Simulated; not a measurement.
# KSrSnSbO6: single-point calculation

KSrSnSbO6 (20 atoms in the cell), computed with DFT r2SCAN, scalar-relativistic, plane waves, PAW, no spin polarisation.

The structure derives from a Materials Project entry. It belongs to a series of runs on one base structure; here: all 2 sites taken by Sn.

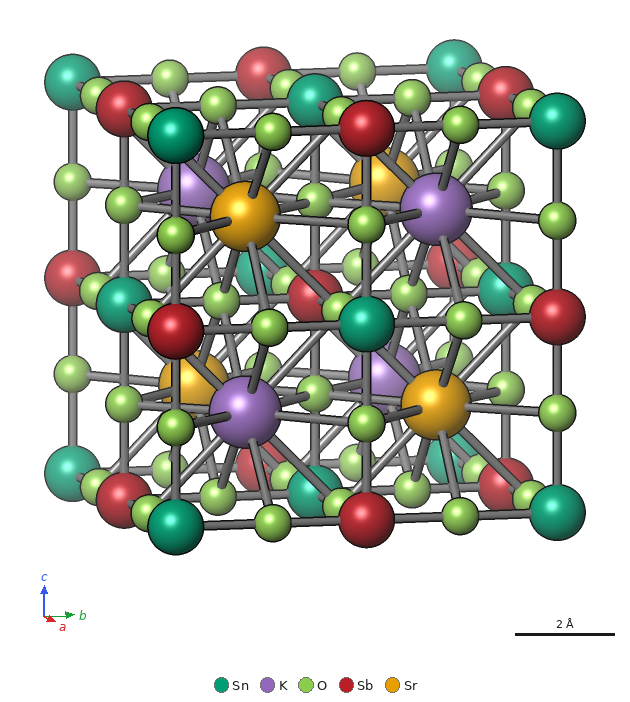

*The structure (ball-and-stick view of the cell 2 times as large as that of the calculation, set on its symmetry axes, seen slightly off an axis).*

**Input**
```yaml
crystal:
  lattice:
    - [4.0139593614, 0.0, -4.0139593614]
    - [-4.0139593614, 0.0, -4.0139593614]
    - [0.0, 8.0279187229, 0.0]
  atoms:
    - { symbol: Sn, position: [0.5, 0.5, 0.5] }
    - { symbol: Sn, position: [1.0, 1.0, 0.0] }
    - { symbol: K, position: [0.5, 0.0, 0.75] }
    - { symbol: K, position: [0.0, 0.5, 0.25] }
    - { symbol: O, position: [0.254400642, 0.745599358, 0.0] }
    - { symbol: O, position: [0.754400642, 0.245599358, 0.5] }
    - { symbol: O, position: [0.745599358, 0.254400642, 0.0] }
    - { symbol: O, position: [0.245599358, 0.754400642, 0.5] }
    - { symbol: O, position: [0.5, 0.5, 0.754400642] }
    - { symbol: O, position: [0.0, 0.0, 0.254400642] }
    - { symbol: O, position: [0.5, 0.5, 0.245599358] }
    - { symbol: O, position: [0.0, 0.0, 0.745599358] }
    - { symbol: O, position: [0.745599358, 0.745599358, 0.0] }
    - { symbol: O, position: [0.245599358, 0.245599358, 0.5] }
    - { symbol: O, position: [0.254400642, 0.254400642, 0.0] }
    - { symbol: O, position: [0.754400642, 0.754400642, 0.5] }
    - { symbol: Sb, position: [0.5, 0.5, 0.0] }
    - { symbol: Sb, position: [0.0, 0.0, 0.5] }
    - { symbol: Sr, position: [0.5, 1.0, 0.25] }
    - { symbol: Sr, position: [0.0, 0.5, 0.75] }
basis:
  ecutwfc: 500
kpoints:
  mp_grid: { grid: [4, 4, 2] }
hamiltonian:
  xc: r2scan
scf:
  occupations: { method: gaussian, width: 0.02 }
output:
  forces: true
  stress: true
  eigenvalues: true
```

Run on 8 threads of Arm Neoverse V2, 24 GiB of memory available, shared host.

Run as:
```bash
dft run input.yaml --threads 8 --pin off --max-ram 14336MiB --backend cpu --events-out ev --progress --plain --runs-dir out
```

**Log**
```
Engine: dft, aarch64-unknown-linux-gnu
Pseudopotentials: kind: paw
Pseudopotential: Sn, paw, valence charge 14, recommended cutoff 500 eV (meta_gga), Sn.paw
Pseudopotential: K, paw, valence charge 9, recommended cutoff 500 eV (meta_gga), K.paw
Pseudopotential: O, paw, valence charge 6, recommended cutoff 500 eV (meta_gga), O.paw
Pseudopotential: Sb, paw, valence charge 15, recommended cutoff 500 eV (meta_gga), Sb.paw
Pseudopotential: Sr, paw, valence charge 10, recommended cutoff 500 eV (meta_gga), Sr.paw
Functional definition: r2SCAN
  parameter k0 = 0.174
  parameter k1 = 0.065
  parameter a1 = 4.9479
  exchange = r2scan_x(k0 = k0, k1 = k1, a1 = a1)
  correlation = r2scan_c
Crystal: 20 atoms, lattice volume = 258.690 Å³
Basis set: ecut = 500 eV, 6593 PW (Γ), exchange–correlation on 180×180×240 points (64 copies of the dense FFT grid, shifted against one another)
Bands: 104, of which v1, the nominal top of the filled ones, is band 84 counted from 1 (83 counted from 0)
Symmetry: 16 space group operations
Space group: F-43m (ITA 216), of the structure as read, at distance tolerance 6.4e-5 Å
k-points: 12 of 32
Non-local potential: Sn, projectors of the file, l = 0: 2, l = 1: 2, l = 2: 2, l = 3: 2
Non-local potential: K, projectors of the file, l = 0: 3, l = 1: 2, l = 2: 2
Non-local potential: O, projectors of the file, l = 0: 2, l = 1: 2, l = 2: 1
Non-local potential: Sb, projectors of the file, l = 0: 2, l = 1: 2, l = 2: 2, l = 3: 2
Non-local potential: Sr, projectors of the file, l = 0: 3, l = 1: 2, l = 2: 2
PAW form: soft (Blöchl's): semilocal exchange-correlation on the pseudo side does not see the compensation charge
PAW frozen core: Sn, regenerated for the run's functional (the file was generated under x = pbe(κ = 0.804, μ = 0.2195149727645171), c = pbe(β = 0.06672455060314922))
PAW frozen core: K, regenerated for the run's functional (the file was generated under x = pbe(κ = 0.804, μ = 0.2195149727645171), c = pbe(β = 0.06672455060314922))
PAW frozen core: O, regenerated for the run's functional (the file was generated under x = pbe(κ = 0.804, μ = 0.2195149727645171), c = pbe(β = 0.06672455060314922))
PAW frozen core: Sb, regenerated for the run's functional (the file was generated under x = pbe(κ = 0.804, μ = 0.2195149727645171), c = pbe(β = 0.06672455060314922))
PAW frozen core: Sr, regenerated for the run's functional (the file was generated under x = pbe(κ = 0.804, μ = 0.2195149727645171), c = pbe(β = 0.06672455060314922))
PAW one-centre angular grid: Sn, 590 points (default); XC on 249 of its mesh's 2787 points in the sphere
PAW one-centre angular grid: K, 302 points (default); XC on 160 Gauss nodes
PAW one-centre angular grid: O, 302 points (default); XC on 160 Gauss nodes
PAW one-centre angular grid: Sb, 590 points (default); XC on 160 Gauss nodes
PAW one-centre angular grid: Sr, 302 points (default); XC on 160 Gauss nodes
Initial density: superposition of atomic densities (neutral atoms: chi_scale 0, normalization atom), corrected by the library's trained network
Initial wavefunctions: pseudopotential atomic-orbital guess
Functional: x = r2scan, c = r2scan; τ floored in thin density (d = 2e-4 eV/Å³)
SCF iter   1: F=—  HF=-42104.059556 eV  |F-HF|=—  |Δ(HF+E_count)|=         —  Δρ=1.01e-2  dr2=2.27e-1  dr2_τ=8.73e-1  ethr=1.77e-3  ⟨swp⟩=8.2  Hψ=6279  notcnv=0  defer=45
preconditioner: auto → Resta (q_TF=auto, 2.539 Å⁻¹)  ε∞=3.0  [insulator: Δε(μ)=1.044 eV  Ē_g=20.721 eV  σ=0.020 eV  W_gap=1.00  n_scr=66 (ndim 8)  ℏωp=29.6 eV  f_vac=0.006  D(μ)=0.00/eV (n_scr^D=0)  ε∞_Penn≈3.0]
SCF iter   2: F=—  HF=-42104.515201 eV  |F-HF|=—  |Δ(HF+E_count)|=   4.56e-1  Δρ=5.90e-3  dr2=4.87e-2  dr2_τ=4.78e-3  ethr=1.35e-4  ⟨swp⟩=3.0  Hψ=2251  notcnv=0  defer=181
SCF iter   3: F=—  HF=-42104.512174 eV  |F-HF|=—  |Δ(HF+E_count)|=   3.03e-3  Δρ=1.33e-3  dr2=3.51e-3  dr2_τ=4.69e-4  ethr=2.90e-5  ⟨swp⟩=2.4  Hψ=1452  notcnv=0  defer=97
automatic band count: iteration 3 solves 97 bands in place of 104: the levels show a gap, and the empty bands left out lie too high to hold charge; the band table lists the bands solved (type scf.n_extra_bands for more)
SCF iter   4: F=—  HF=-42104.512134 eV  |F-HF|=—  |Δ(HF+E_count)|=   3.97e-5  Δρ=2.72e-4  dr2=1.22e-4  dr2_τ=1.84e-5  ethr=2.09e-6  ⟨swp⟩=2.2  Hψ=1743  notcnv=0  defer=97
SCF iter   5: F=—  HF=-42104.512153 eV  |F-HF|=—  |Δ(HF+E_count)|=   1.94e-5  Δρ=8.02e-5  dr2=1.87e-5  dr2_τ=1.11e-6  ethr=7.25e-8  ⟨swp⟩=2.0  Hψ=1848  notcnv=0  defer=97
SCF iter   6: F=—  HF=-42104.511975 eV  |F-HF|=—  |Δ(HF+E_count)|=   1.79e-4  Δρ=1.55e-5  dr2=5.91e-7  dr2_τ=3.48e-8  ethr=1.12e-8  ⟨swp⟩=2.2  Hψ=1848  notcnv=0  defer=97
SCF iter   7: F=-42104.511975 eV  HF=-42104.511975 eV  |F-HF|=1.82e-8  |Δ(HF+E_count)|=   6.20e-8  Δρ=3.97e-6  dr2=3.94e-8  dr2_τ=3.75e-9  ethr=5.95e-11  ⟨swp⟩=12.9  Hψ=5995  notcnv=0
SCF 1 converged in 7 iterations: F = -42104.511975 eV  dr2 = 3.94e-8
  greatest PAW one-centre occupation: 0.995 electrons in one spin orbital (limit 2), on the Sn atom at site 1 (counted from 0), in its partial waves of l = 2
SCF converged after 7 iterations
Free energy (F): -42104.511975 eV
Harris-Foulkes:  -42104.511975 eV  (|F-HF|=1.82e-8)
Internal energy: -42104.511975 eV  (E = F + TS)
E sigma→0 (E₀):  -42104.511975 eV
Fermi energy:    9.263208 eV
--- Per-component energies (eV) ---
  E_band       = -717.220970
  E_kinetic    = 3930.691382
  E_local      = -10643.618818  (includes V_loc(G=0)·N_el)
  E_nonlocal   = 1687.645451
  E_hartree    = 4487.717181
  E_xc         = -2479.587109
  E_vxc        = -2409.752951  (∫ρ·V_xc dr)
  E_paw        = -26504.712885  (= ΣΔE_a)
  E_vpaw       = -2405.014799  (= ΣTr[D̂ρ^β])
  E_aug_tail   = 0.012417  (compensation charges beyond the density's cutoff)
  E_vtau       = 147.375421  (kinetic-family band-sum trace: ∫τ·v_τ [+ j·A + Jᵃ·Aᵃ] dr)
  E_ewald      = -12584.074573
  E_core_change = 1.414979  (= ΣΔE_core)
  E_smearing   = -0.000000  (= −TS)
  E_closure    = -0.000000  (closes the sum)
  Σ components = -42104.511975   (vs F -42104.511975, Δ=0.00e0)
--- Forces (eV/Å), atoms counted from 1 ---
  atom   1  Sn    -0.00000000    -0.00000000    -0.00000000
  atom   2  Sn    -0.00000000    -0.00000000    -0.00000000
  atom   3  K      0.00000000     0.00000000     0.00000000
  atom   4  K      0.00000000     0.00000000     0.00000000
  atom   5  O     -0.00057385     0.00000000    -0.00000000
  atom   6  O     -0.00057385     0.00000000     0.00000000
  atom   7  O      0.00057385    -0.00000000    -0.00000000
  atom   8  O      0.00057385    -0.00000000    -0.00000000
  atom   9  O     -0.00000000    -0.00039631     0.00000000
  atom  10  O     -0.00000000    -0.00039631     0.00000000
  atom  11  O     -0.00000000     0.00039631     0.00000000
  atom  12  O     -0.00000000     0.00039631     0.00000000
  atom  13  O      0.00000000     0.00000000    -0.00057385
  atom  14  O     -0.00000000    -0.00000000    -0.00057385
  atom  15  O     -0.00000000     0.00000000     0.00057385
  atom  16  O      0.00000000     0.00000000     0.00057385
  atom  17  Sb    -0.00000000    -0.00000000    -0.00000000
  atom  18  Sb    -0.00000000    -0.00000000    -0.00000000
  atom  19  Sr     0.00000000    -0.00000000    -0.00000000
  atom  20  Sr     0.00000000     0.00000000    -0.00000000
  max |Σ_I F_I| component: 9.59e-18 eV/Å
--- Stress (GPa, compression-positive) ---
       -0.031938       0.000000      -0.000000
        0.000000      -0.035153       0.000000
        0.000000       0.000000      -0.031938
  P = ⅓ Tr σ = -0.0330 GPa (-0.330 kbar)
--- Band table (eV; the first three rows and the last of 12) ---
  k-point 0: bands = ["-25.1936", "-25.1918", "-20.6014", "-20.6003", "-20.6003", "-20.6002", "-20.3406", "-20.3401", "-20.3401", "-20.3401", "-20.3398", "-20.3398", "-19.4109", "-19.4047", "-12.6661", "-12.5240", "-12.5239", "-12.5215", "-11.8801", "-11.8801", "-11.8801", "-11.8780", "-11.8780", "-11.8769", "-10.8734", "-10.1180", "-9.3795", "-9.3795", "-9.2649", "-9.2331", "-9.2326", "-9.2326", "-8.8701", "-7.4675", "-7.4672", "-7.4453", "-6.6640", "-6.6640", "-6.6640", "-6.4723", "-6.4723", "-6.3779", "-2.3363", "-2.3363", "-2.3362", "-2.2028", "-2.2028", "-2.1123", "-1.5494", "0.7842", "3.0895", "3.0896", "3.0896", "3.2188", "3.2188", "3.4330", "3.6195", "5.3921", "6.1453", "6.1453", "6.1455", "6.1809", "6.8732", "6.8732", "6.9953", "6.9953", "7.0602", "7.4641", "7.4641", "7.5445", "7.5598", "7.5600", "7.6038", "7.6038", "7.6041", "7.6159", "7.6159", "7.8271", "7.8271", "7.8272", "8.7303", "8.7815", "8.7815", "8.7817", "9.7444", "14.1007", "15.1924", "15.1925", "15.1925", "15.6746", "15.6746", "16.3073", "16.4972", "16.8988", "17.1940", "17.2830", "17.9445"]
  k-point 1: bands = ["-25.1927", "-25.1927", "-20.6006", "-20.6006", "-20.6002", "-20.6002", "-20.3403", "-20.3403", "-20.3399", "-20.3399", "-20.3399", "-20.3399", "-19.4078", "-19.4078", "-12.5958", "-12.5958", "-12.5227", "-12.5227", "-11.8791", "-11.8791", "-11.8791", "-11.8791", "-11.8785", "-11.8785", "-10.6653", "-10.6653", "-9.3083", "-9.3083", "-9.3083", "-9.3083", "-9.0348", "-9.0348", "-8.2517", "-8.2517", "-7.4563", "-7.4563", "-6.5659", "-6.5659", "-6.5659", "-6.5659", "-6.4917", "-6.4917", "-2.2701", "-2.2701", "-2.2701", "-2.2701", "-2.2205", "-2.2205", "-0.7036", "-0.7036", "3.1549", "3.1549", "3.1549", "3.1549", "3.1899", "3.1899", "5.7711", "5.7711", "5.8834", "5.8834", "6.3256", "6.3256", "6.3256", "6.3256", "6.8283", "6.8283", "7.3174", "7.3174", "7.4378", "7.4378", "7.4378", "7.4378", "7.5527", "7.5527", "7.6923", "7.6923", "7.6923", "7.6923", "8.1587", "8.1587", "8.1587", "8.1587", "8.7558", "8.7558", "11.8058", "11.8058", "15.8901", "15.8901", "16.2322", "16.2322", "16.2322", "16.2322", "16.3144", "16.3144", "16.4161", "16.4161", "17.3484"]
  k-point 2: bands = ["-25.1931", "-25.1918", "-20.6011", "-20.6003", "-20.6003", "-20.6002", "-20.3408", "-20.3402", "-20.3400", "-20.3400", "-20.3399", "-20.3396", "-19.4093", "-19.4049", "-12.6378", "-12.5502", "-12.5488", "-12.5359", "-11.8797", "-11.8796", "-11.8790", "-11.8783", "-11.8777", "-11.8771", "-10.7868", "-10.1385", "-9.7657", "-9.3836", "-9.2905", "-9.2716", "-9.1291", "-8.9887", "-8.3813", "-7.8030", "-7.7313", "-7.5806", "-6.6092", "-6.6034", "-6.5557", "-6.4868", "-6.4436", "-6.4082", "-2.3103", "-2.2994", "-2.2633", "-2.2186", "-2.1721", "-2.1417", "-1.1274", "0.8944", "1.8206", "2.6836", "3.1325", "3.4978", "3.6108", "3.7786", "4.9057", "5.5501", "5.9884", "6.0455", "6.1898", "6.2166", "6.3614", "6.6654", "6.8348", "6.8876", "7.0537", "7.0797", "7.1023", "7.3175", "7.3530", "7.3890", "7.5077", "7.5349", "7.6126", "7.6447", "7.6989", "7.7522", "7.8831", "7.8890", "8.4983", "8.5125", "8.5187", "8.6809", "10.8914", "14.4145", "15.1447", "15.3662", "15.6779", "15.8861", "16.0644", "16.1026", "16.8164", "16.8631", "17.2601", "17.4693", "17.6625"]
  k-point 11: bands = ["-25.1918", "-25.1918", "-20.6011", "-20.6011", "-20.6002", "-20.6002", "-20.3409", "-20.3409", "-20.3399", "-20.3399", "-20.3395", "-20.3395", "-19.4048", "-19.4048", "-12.6326", "-12.6326", "-12.5580", "-12.5580", "-11.8780", "-11.8780", "-11.8777", "-11.8777", "-11.8772", "-11.8772", "-10.0823", "-10.0823", "-9.7162", "-9.7162", "-9.3610", "-9.3610", "-9.2826", "-9.2826", "-8.0533", "-8.0533", "-7.9565", "-7.9565", "-6.4732", "-6.4732", "-6.4396", "-6.4396", "-6.4162", "-6.4162", "-2.2043", "-2.2043", "-2.1626", "-2.1626", "-2.1568", "-2.1568", "1.0181", "1.0181", "1.8825", "1.8825", "3.3814", "3.3814", "3.4340", "3.4340", "5.5962", "5.5962", "5.6566", "5.6566", "5.8738", "5.8738", "5.9237", "5.9237", "6.8078", "6.8078", "6.9292", "6.9292", "6.9760", "6.9760", "7.1019", "7.1019", "7.3224", "7.3224", "7.4798", "7.4798", "7.5815", "7.5815", "7.6320", "7.6320", "8.1490", "8.1490", "8.3264", "8.3264", "14.7028", "14.7028", "15.0310", "15.0310", "17.0925", "17.0925", "17.3002", "17.3002", "17.4745", "17.4745", "17.6463", "17.6463", "18.1649"]
```

**Key numbers**

| quantity | value |
| --- | --- |
| outcome | converged |
| space group (tolerance 0.01 Å) | F-43m (216) |
| electrons treated | 168 |
| free energy | −42104.5120 eV |
| Fermi energy | 9.263 eV |
| gap on the k-point mesh | 0.96 eV |
| pressure | −0.03 GPa |
| largest force (length of the vector) | 0.001 eV/Å |
| wall time | 6.9 s (CPU time 53 s) |
| peak memory | 1.9 GiB |
